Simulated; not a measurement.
Single-point calculation, with input and output: MnPd₃

The run: single-point calculation of MnPd₃ (I4/mmm, 8 atoms in the cell). Method and program: DFT PBE, scalar-relativistic, plane waves, PAW, spin-polarised.

The structure derives from an entry of the Crystallography Open Database. It belongs to a series of runs on one base structure; here: structure reported for this formula (I4/mmm, No. 139). Figures and captions count atoms from 1; the log counts them from 0 in places.

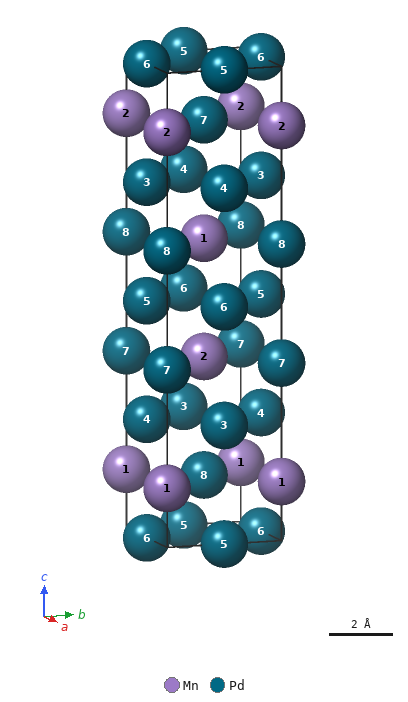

Fig. 1: The input geometry (spheres-only view of the cell 2 times as large as that of the calculation, set on its symmetry axes, seen slightly off an axis; atoms are numbered from 1 in the order of the input).

**Input**
```yaml
crystal:
  lattice:
    - [-1.9565, 1.9565, 7.748]
    - [1.9565, -1.9565, 7.748]
    - [1.9565, 1.9565, -7.748]
  atoms:
    - { symbol: Mn, position: [0.12465, 0.12465, 0.0], spin: 4.0 }
    - { symbol: Mn, position: [0.87535, 0.87535, 0.0], spin: 4.0 }
    - { symbol: Pd, position: [0.75, 0.25, 0.5] }
    - { symbol: Pd, position: [0.25, 0.75, 0.5] }
    - { symbol: Pd, position: [0.5, 0.0, 0.5] }
    - { symbol: Pd, position: [0.0, 0.5, 0.5] }
    - { symbol: Pd, position: [0.3745, 0.3745, 0.0] }
    - { symbol: Pd, position: [0.6255, 0.6255, 0.0] }
basis:
  ecutwfc: 420
kpoints:
  mp_grid: { grid: [6, 6, 6] }
hamiltonian:
  xc: pbe
scf:
  occupations: { method: gaussian, width: 0.1 }
  lower_state_search: "off"
output:
  forces: true
  stress: true
  eigenvalues: true
  populations: true
magnetization:
  spin_polarized: true
```

Hardware: 4 threads of Intel Xeon @ 2.90GHz (Ice Lake), 192 GiB of memory available, shared host.

Run as:
```bash
dft run input.yaml --threads 4 --pin off --max-ram 10240MiB --backend cpu --events-out ev --progress --plain --runs-dir out
```

**Output**
```
basis.fft_grid_basis auto: the FFT boxes are laid along the combinations [[1, 0, 1], [0, 1, 1], [0, 0, 1]] of the cell's own vectors, 3.913, 3.913 and 8.227 Å long. The dense box has 27×27×60 points. Along the cell's own vectors, as sized, it would have 60×60×60, 4.94 times as many. Of the 16 symmetry operations that the crystal satisfies within crystal.symmetry.tolerance (time reversal apart; of a slab, those that keep its plane) the dense box along the cell's own vectors carries 16, and the one as laid loses 12 of those. basis.fft_grid_basis: typed keeps the cell's own vectors: state it where this run's energies or levels are differenced outside the engine with another run's, or held beside a run that keeps those vectors.
Engine: dft, x86_64-unknown-linux-gnu
Pseudopotentials: kind: paw
Pseudopotential: Mn, paw, valence charge 15, recommended cutoff 420 eV (normal), Mn.paw
Pseudopotential: Pd, paw, valence charge 18, recommended cutoff 420 eV (normal), Pd.paw
Functional definition: PBE
  parameter kappa = 0.804
  parameter beta = 0.06672455060314922
  exchange = pbe_x(kappa = kappa, mu = beta*pi^2/3)
  correlation = pbe_c(beta = beta)
Crystal: 8 atoms, lattice volume = 118.634 Å³
Basis set: ecut = 420 eV, 2349 PW (Γ), FFT grids on a1+a3, a2+a3, a3, exchange–correlation on 54×54×120 points (8 copies of the dense FFT grid, shifted against one another)
Bands: 88, of which v1, the nominal top of the filled ones, is band 69 counted from 1 (68 counted from 0)
Symmetry: 16 space group operations
Space group: I4/mmm (ITA 139), of the structure as read, at distance tolerance 4.9e-5 Å
Magnetic group: BNS 139.531 (UNI 1191), of the structure as read, at distance tolerance 4.9e-5 Å
k-points: 30 of 216
Non-local potential: Mn, projectors of the file, l = 0: 3, l = 1: 2, l = 2: 3, l = 3: 1
Non-local potential: Pd, projectors of the file, l = 0: 2, l = 1: 2, l = 2: 2, l = 3: 1
PAW form: soft (Blöchl's): semilocal exchange-correlation on the pseudo side does not see the compensation charge
PAW one-centre angular grid: Mn, 590 points (default); XC on 64 Gauss nodes
PAW one-centre angular grid: Pd, 590 points (default); XC on 64 Gauss nodes
Initial density: superposition of atomic densities (chi_scale 0.1, normalization cell, long waves kept (reshape's long-wave potential 0.00 eV rms))
Starting moments: Σ|m| = 8 μB on 2 of 8 sites
Initial wavefunctions: pseudopotential atomic-orbital guess
Functional: x = pbe(κ = 0.804, μ = 0.2195149727645171), c = pbe(β = 0.06672455060314922)
SCF iter   1: F=—  HF=-49690.054700 eV  |F-HF|=—  |Δ(HF+E_count)|=         —  Δρ=4.39e-1 (↑1.90e-1 ↓4.39e-1)  dr2=5.97e2  dr2_m=2.80e1  M=0.922 μB ∫|m|=0.967 μB  β_m=0.30  ethr=3.10e-3  ⟨swp⟩=5.1  Hψ=18099  notcnv=0  defer=145
preconditioner: auto → Kerker (q_TF=auto, 2.798 Å⁻¹)  [metal: Δε(μ)=0.006 eV  Ē_g=8.249 eV  σ=0.100 eV  W_gap=0.03  n_scr=50 (ndim 8)  ℏωp=29.3 eV  f_vac=0.000  D(μ)=12.92/eV (n_scr^D=162)]
spin=Collinear: Kerker preconditioning applied to the charge; magnetization (m = ρ↑ − ρ↓) channel mixes plain (no charge-response kernel on spin).
SCF iter   2: F=—  HF=-49649.498554 eV  |F-HF|=—  |Δ(HF+E_count)|=    4.06e1  Δρ=2.44e-1 (↑2.44e-1 ↓9.13e-2)  dr2=1.12e2  dr2_m=6.73e0  M=5.165 μB ∫|m|=5.475 μB  β_m=0.30  ethr=3.10e-3  ⟨swp⟩=4.1  Hψ=12179  notcnv=0  defer=551
SCF iter   3: F=—  HF=-49637.735722 eV  |F-HF|=—  |Δ(HF+E_count)|=    1.18e1  Δρ=4.37e-2 (↑3.38e-2 ↓4.37e-2)  dr2=6.40e0  dr2_m=1.02e-1  M=8.010 μB ∫|m|=8.259 μB  β_m=0.30  ethr=3.10e-3  ⟨swp⟩=3.8  Hψ=11132  notcnv=0  defer=569
SCF iter   4: F=—  HF=-49636.450963 eV  |F-HF|=—  |Δ(HF+E_count)|=    1.28e0  Δρ=3.38e-2 (↑3.38e-2 ↓1.66e-2)  dr2=1.37e0  dr2_m=4.80e-1  M=8.542 μB ∫|m|=8.776 μB  β_m=0.30  ethr=3.10e-3  ⟨swp⟩=2.6  Hψ=9499  notcnv=0  defer=564
SCF iter   5: F=—  HF=-49636.365377 eV  |F-HF|=—  |Δ(HF+E_count)|=   8.56e-2  Δρ=2.19e-2 (↑1.59e-2 ↓2.19e-2)  dr2=2.67e-1  dr2_m=2.84e-1  M=8.677 μB ∫|m|=8.898 μB  β_m=0.30  ethr=9.93e-4  ⟨swp⟩=2.4  Hψ=6504  notcnv=0  defer=564
Mixer restart at iter 5: flushing history
spin-set hold released at iteration 5 (the charge has settled, or the pull on large starting moments outlasts its swing): the magnetisation degrees of freedom join the quasi-Newton model from the next iteration; the mixer history was flushed
SCF iter   6: F=—  HF=-49636.398719 eV  |F-HF|=—  |Δ(HF+E_count)|=   3.33e-2  Δρ=1.47e-2 (↑1.32e-2 ↓1.47e-2)  dr2=1.21e-1  dr2_m=1.73e-1  M=8.740 μB ∫|m|=8.995 μB  β_m=0.63  ethr=1.94e-4  ⟨swp⟩=2.0  Hψ=5498  notcnv=0  defer=563
SCF iter   7: F=—  HF=-49636.470930 eV  |F-HF|=—  |Δ(HF+E_count)|=   7.22e-2  Δρ=1.10e-2 (↑6.26e-3 ↓1.10e-2)  dr2=2.96e-1  dr2_m=1.40e-2  M=8.887 μB ∫|m|=9.177 μB  β_m=0.58  ethr=8.78e-5  ⟨swp⟩=2.5  Hψ=7853  notcnv=0  defer=563
SCF iter   8: F=—  HF=-49636.445189 eV  |F-HF|=—  |Δ(HF+E_count)|=   2.57e-2  Δρ=1.87e-3 (↑1.87e-3 ↓1.33e-3)  dr2=2.84e-3  dr2_m=1.93e-3  M=9.000 μB ∫|m|=9.343 μB  β_m=0.64  ethr=8.78e-5  ⟨swp⟩=2.2  Hψ=8223  notcnv=0  defer=563
SCF iter   9: F=—  HF=-49636.446138 eV  |F-HF|=—  |Δ(HF+E_count)|=   9.49e-4  Δρ=1.02e-3 (↑9.06e-4 ↓1.02e-3)  dr2=3.30e-3  dr2_m=5.23e-4  M=9.041 μB ∫|m|=9.393 μB  β_m=0.82  ethr=2.06e-6  ⟨swp⟩=2.1  Hψ=7503  notcnv=0  defer=563
SCF iter  10: F=—  HF=-49636.446658 eV  |F-HF|=—  |Δ(HF+E_count)|=   5.20e-4  Δρ=1.08e-3 (↑4.26e-4 ↓1.08e-3)  dr2=2.37e-3  dr2_m=3.14e-4  M=9.068 μB ∫|m|=9.426 μB  β_m=0.91  ethr=2.06e-6  ⟨swp⟩=2.2  Hψ=6778  notcnv=0  defer=563
SCF iter  11: F=—  HF=-49636.446602 eV  |F-HF|=—  |Δ(HF+E_count)|=   5.62e-5  Δρ=4.10e-4 (↑3.25e-4 ↓4.10e-4)  dr2=4.52e-4  dr2_m=8.87e-5  M=9.089 μB ∫|m|=9.447 μB  β_m=0.96  ethr=1.72e-6  ⟨swp⟩=1.7  Hψ=5803  notcnv=0  defer=563
SCF iter  12: F=—  HF=-49636.446630 eV  |F-HF|=—  |Δ(HF+E_count)|=   2.75e-5  Δρ=2.12e-4 (↑2.12e-4 ↓1.42e-4)  dr2=1.39e-4  dr2_m=5.09e-6  M=9.109 μB ∫|m|=9.468 μB  β_m=0.98  ethr=3.28e-7  ⟨swp⟩=2.0  Hψ=6772  notcnv=0  defer=563
SCF iter  13: F=—  HF=-49636.446622 eV  |F-HF|=—  |Δ(HF+E_count)|=   7.36e-6  Δρ=1.37e-4 (↑1.37e-4 ↓1.20e-4)  dr2=8.26e-5  dr2_m=1.54e-6  M=9.113 μB ∫|m|=9.473 μB  β_m=0.78  ethr=1.01e-7  ⟨swp⟩=2.1  Hψ=6625  notcnv=0  defer=563
SCF iter  14: F=—  HF=-49636.446601 eV  |F-HF|=—  |Δ(HF+E_count)|=   2.19e-5  Δρ=1.98e-5 (↑1.79e-5 ↓1.98e-5)  dr2=2.18e-6  dr2_m=1.79e-7  M=9.116 μB ∫|m|=9.476 μB  β_m=0.83  ethr=5.99e-8  ⟨swp⟩=1.9  Hψ=6007  notcnv=0  defer=563
SCF iter  15: F=—  HF=-49636.446601 eV  |F-HF|=—  |Δ(HF+E_count)|=   2.12e-7  Δρ=1.76e-5 (↑6.63e-6 ↓1.76e-5)  dr2=8.75e-7  dr2_m=5.00e-8  M=9.116 μB ∫|m|=9.477 μB  β_m=0.89  ethr=1.58e-9  ⟨swp⟩=2.1  Hψ=6548  notcnv=0  defer=563
SCF iter  16: F=—  HF=-49636.446601 eV  |F-HF|=—  |Δ(HF+E_count)|=   5.14e-8  Δρ=5.72e-6 (↑5.72e-6 ↓4.23e-6)  dr2=2.21e-7  dr2_m=5.27e-9  M=9.117 μB ∫|m|=9.478 μB  β_m=0.88  ethr=6.34e-10  ⟨swp⟩=2.2  Hψ=6760  notcnv=0  defer=563
SCF iter  17: F=-49636.446601 eV  HF=-49636.446601 eV  |F-HF|=1.62e-9  |Δ(HF+E_count)|=   1.73e-8  Δρ=1.21e-6 (↑8.50e-7 ↓1.21e-6)  dr2=3.44e-9  dr2_m=5.92e-10  M=9.117 μB ∫|m|=9.478 μB  ethr=7.25e-11  ⟨swp⟩=9.5  Hψ=21965  notcnv=0
SCF 1 converged in 17 iterations: F = -49636.446601 eV  dr2 = 3.44e-9
  greatest PAW one-centre occupation: 1.002 electrons in one spin orbital (limit 2), on the Mn atom at site 1 (counted from 0), in its partial waves of l = 1
```

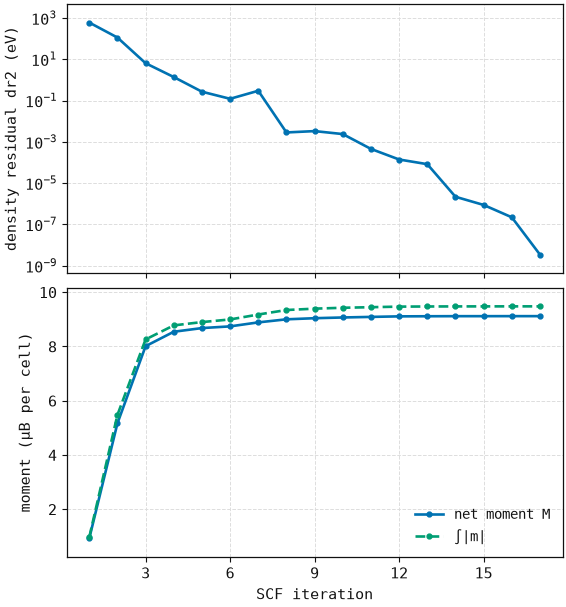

Fig. 2: Convergence of the self-consistent field: density residual dr2 and magnetic moment against the SCF iteration. The residual comes down, with one marked jump up, by a factor of about 2.5, at step 7. The net moment goes from 0.9 to 9.1 μB per cell.

```
SCF converged after 17 iterations
Magnetization: 9.1169 μB (73.5584 up, 64.4416 down)
Absolute magnetization: 9.4792 μB (∫|ρ↑−ρ↓|, with the PAW one-centre terms)
Spin contamination: 0.4222 ħ² per cell (⟨S²⟩ above its minimum at these occupations)
Per-site moments (μB) at R_I (Å): [(3.934765018391541, 1.1341034404232635), (3.934765018391538, 1.134103440423264), (0.20239159948044072, 1.1334300211105517), (0.20239159948044091, 1.1334300211105517), (0.1619444663690051, 1.1341034404232635), (0.16194446636900553, 1.1341034404232635), (0.18609856854772244, 1.1334300211105517), (0.18609856854772158, 1.1334300211105517)]
Free energy (F): -49636.446601 eV
Harris-Foulkes:  -49636.446601 eV  (|F-HF|=1.62e-9)
Internal energy: -49636.410230 eV  (E = F + TS)
E sigma→0 (E₀):  -49636.428415 eV
Entropy (-TS):   -0.036371 eV (-4.546 meV/atom)
Fermi energy:    18.423401 eV
--- Per-component energies (eV) ---
  E_band       = -1339.876182
  E_kinetic    = 3686.813140
  E_local      = -14455.470657  (includes V_loc(G=0)·N_el)
  E_nonlocal   = 1798.113161
  E_hartree    = 5888.478450
  E_xc         = -1238.386022
  E_vxc        = -1559.321796  (∫ρ·V_xc dr)
  E_paw        = -25110.084050  (= ΣΔE_a)
  E_vpaw       = -2586.966235  (= ΣTr[D̂ρ^β])
  E_aug_tail   = 0.001452  (compensation charges beyond the density's cutoff)
  E_ewald      = -20205.875703
  E_smearing   = -0.036371  (= −TS)
  E_closure    = 0.000000  (closes the sum)
  Σ components = -49636.446601   (vs F -49636.446601, Δ=0.00e0)
--- Forces (eV/Å), atoms counted from 1 ---
  atom   1  Mn     0.00000000    -0.00000000    -0.10472387
  atom   2  Mn     0.00000000     0.00000000     0.10472387
  atom   3  Pd     0.00000000    -0.00000000     0.00000000
  atom   4  Pd     0.00000000     0.00000000     0.00000000
  atom   5  Pd     0.00000000     0.00000000     0.00000000
  atom   6  Pd     0.00000000     0.00000000     0.00000000
  atom   7  Pd    -0.00000000     0.00000000     0.03526980
  atom   8  Pd     0.00000000    -0.00000000    -0.03526980
  max |Σ_I F_I| component: 2.08e-17 eV/Å
--- Stress (GPa, compression-positive) ---
        3.343246      -0.000000       0.000000
       -0.000000       3.343246       0.000000
        0.000000       0.000000       3.169842
  P = ⅓ Tr σ = 3.2854 GPa (32.854 kbar)
--- Band table (eV; the first three rows and the last of 60) ---
  k-point 0 ↑: bands = ["-65.7744", "-65.7341", "-65.7192", "-65.7165", "-65.6785", "-65.6537", "-62.5786", "-62.5784", "-31.6249", "-31.6180", "-31.6180", "-31.5645", "-31.5645", "-31.4745", "-31.4737", "-31.4477", "-31.4477", "-31.4409", "-31.4409", "-31.4384", "-31.3986", "-31.3883", "-31.3883", "-31.3611", "-31.3264", "-31.3264", "-31.3208", "-31.2821", "-31.2821", "-31.2457", "-31.2401", "-31.2401", "11.0178", "13.1305", "13.1839", "13.3019", "13.5031", "13.5523", "13.5853", "13.6963", "13.7201", "13.8676", "13.8676", "13.9112", "13.9112", "14.3285", "14.6924", "15.6036", "15.6036", "15.6930", "16.4602", "16.4942", "16.7098", "16.7098", "16.7448", "16.7448", "16.8564", "16.8564", "16.8679", "16.8679", "16.9604", "17.0321", "17.2899", "17.5229", "17.5527", "17.6504", "17.6827", "17.7081", "18.0880", "18.1104", "18.1177", "18.3771", "18.3771", "18.5317", "18.6413", "21.3261", "23.2192", "23.2192", "23.2213", "23.2213", "27.9090", "27.9136", "28.0665", "28.0965", "28.3674", "29.4526", "29.4526", "29.5615"]
  k-point 1 ↑: bands = ["-65.7690", "-65.7383", "-65.7176", "-65.7165", "-65.6769", "-65.6579", "-62.5786", "-62.5785", "-31.6230", "-31.5988", "-31.5814", "-31.5615", "-31.5562", "-31.5088", "-31.5041", "-31.4652", "-31.4651", "-31.4466", "-31.4210", "-31.4155", "-31.4055", "-31.3778", "-31.3761", "-31.3527", "-31.3395", "-31.3188", "-31.3008", "-31.2875", "-31.2779", "-31.2772", "-31.2592", "-31.2442", "11.6455", "13.4520", "13.4734", "13.5875", "13.7440", "13.7733", "13.8522", "13.8604", "13.8607", "14.1696", "14.2191", "14.2646", "14.2770", "14.7321", "14.9170", "15.3767", "15.7645", "15.7890", "15.8133", "15.8970", "16.2890", "16.3392", "16.3546", "16.3554", "16.3621", "16.3640", "16.7784", "17.0206", "17.0984", "17.1386", "17.2092", "17.2510", "17.2957", "17.6601", "17.6773", "17.6933", "17.7926", "17.8129", "18.0424", "18.0565", "18.1084", "18.3427", "18.3504", "22.2438", "22.2454", "22.2650", "22.2688", "23.2322", "27.2980", "27.4577", "27.5473", "27.5593", "27.9979", "28.4811", "30.0400", "30.1125"]
  k-point 2 ↑: bands = ["-65.7573", "-65.7467", "-65.7163", "-65.7160", "-65.6729", "-65.6663", "-62.5786", "-62.5786", "-31.6354", "-31.6110", "-31.5997", "-31.5882", "-31.5623", "-31.5581", "-31.5117", "-31.5106", "-31.4536", "-31.4224", "-31.4160", "-31.3813", "-31.3796", "-31.3577", "-31.3450", "-31.3437", "-31.3343", "-31.3002", "-31.2974", "-31.2958", "-31.2750", "-31.2730", "-31.2705", "-31.2569", "13.1704", "13.2586", "13.4749", "13.7298", "13.8355", "13.9501", "13.9831", "14.1994", "14.7202", "14.9363", "14.9748", "15.0300", "15.0302", "15.0716", "15.5058", "15.6344", "15.6946", "15.7331", "15.7409", "15.8134", "15.8257", "15.8648", "15.9429", "15.9492", "16.2717", "16.3047", "16.3110", "16.3398", "16.3492", "16.4670", "16.4717", "16.6268", "16.9002", "17.6803", "17.9193", "17.9555", "17.9626", "18.0102", "18.0110", "18.2288", "18.2463", "18.6331", "18.7261", "20.5972", "20.6184", "20.7173", "20.7516", "23.6581", "26.3952", "26.5513", "26.6521", "26.6556", "26.7488", "27.0371", "27.3334", "28.7841"]
  k-point 29 ↓: bands = ["-65.5920", "-65.5595", "-65.5501", "-65.5391", "-65.5219", "-65.5004", "-58.3073", "-58.3072", "-31.4300", "-31.4300", "-31.4030", "-31.3706", "-31.3586", "-31.3586", "-31.3036", "-31.3036", "-31.2881", "-31.2441", "-31.2441", "-31.2391", "-31.1972", "-31.1880", "-31.1880", "-31.1792", "-31.1400", "-31.1400", "-27.1265", "-27.1250", "-27.1237", "-27.1237", "-27.1223", "-27.1223", "11.9658", "11.9993", "13.1852", "13.7500", "13.7845", "13.8856", "13.8856", "13.9597", "14.0765", "14.1204", "14.1217", "15.0242", "15.0242", "15.0757", "15.5403", "15.5403", "16.0343", "16.0416", "16.5512", "16.5512", "16.9821", "16.9821", "16.9990", "17.1373", "17.3504", "17.7131", "17.7234", "18.3529", "18.4643", "18.4643", "18.7540", "18.7876", "18.8882", "19.0845", "20.0045", "20.0045", "20.2786", "20.4122", "20.5981", "20.7641", "20.8688", "20.8688", "20.9777", "20.9791", "21.4024", "21.4024", "26.9587", "26.9587", "27.0642", "27.0642", "28.6078", "28.6318", "28.6803", "28.9616", "29.2173", "29.7458"]
--- Löwdin populations: 8 sites ---
  site symbol       q [e]    m [muB]
     0     Mn     15.1168     4.1027
     1     Mn     15.1168     4.1027
     2     Pd     17.4363     0.2061
     3     Pd     17.4363     0.2061
     4     Pd     17.4411     0.1736
     5     Pd     17.4411     0.1736
     6     Pd     17.4403     0.1885
     7     Pd     17.4403     0.1885
  spilling = 0.022688 (of n_electrons = 138.000000)
```

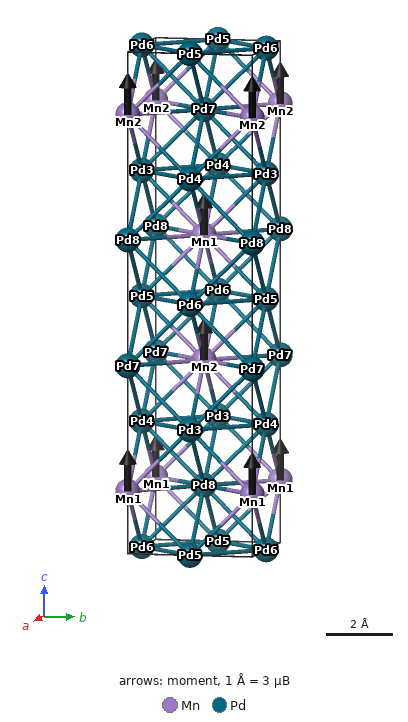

Fig. 3: Magnetic moments of the sites as black arrows (ball-and-stick view of the cell 2 times as large as that of the calculation, set on its symmetry axes, seen slightly off an axis; atoms are numbered from 1 in the order of the input); small moments hardly show. The run is collinear, so the axis drawn is arbitrary. Site moments: Mn1, Mn2 (3.93 μB); Pd3, Pd4 (0.20 μB); Pd7, Pd8 (0.19 μB); Pd5, Pd6 (0.16 μB). They are counted near the atoms and needn't add up to the moment of the cell.

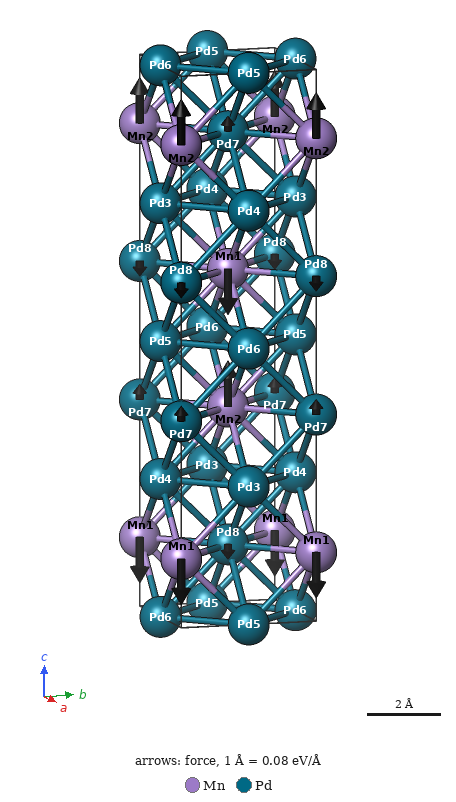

Fig. 4: Forces on the atoms as black arrows (ball-and-stick view of the cell 2 times as large as that of the calculation, set on its symmetry axes, seen slightly off an axis; atoms are numbered from 1 in the order of the input). The largest act on Mn1, Mn2 (0.10 eV/Å); Pd7, Pd8 (0.04 eV/Å). The geometry is not a stationary point of this energy.

**Results in brief**

| quantity | value |
| --- | --- |
| outcome | converged |
| space group (tolerance 0.01 Å) | I4/mmm (139) |
| electrons treated | 138 |
| free energy | −49636.4466 eV |
| Fermi energy | 18.423 eV |
| gap on the k-point mesh | none (metallic) |
| net moment of the cell | 9.12 μB |
| integrated absolute moment | 9.48 μB |
| pressure | 3.29 GPa |
| largest force (length of the vector) | 0.105 eV/Å |
| wall time | 16 s (CPU time 59 s) |
| peak memory | 0.82 GiB |
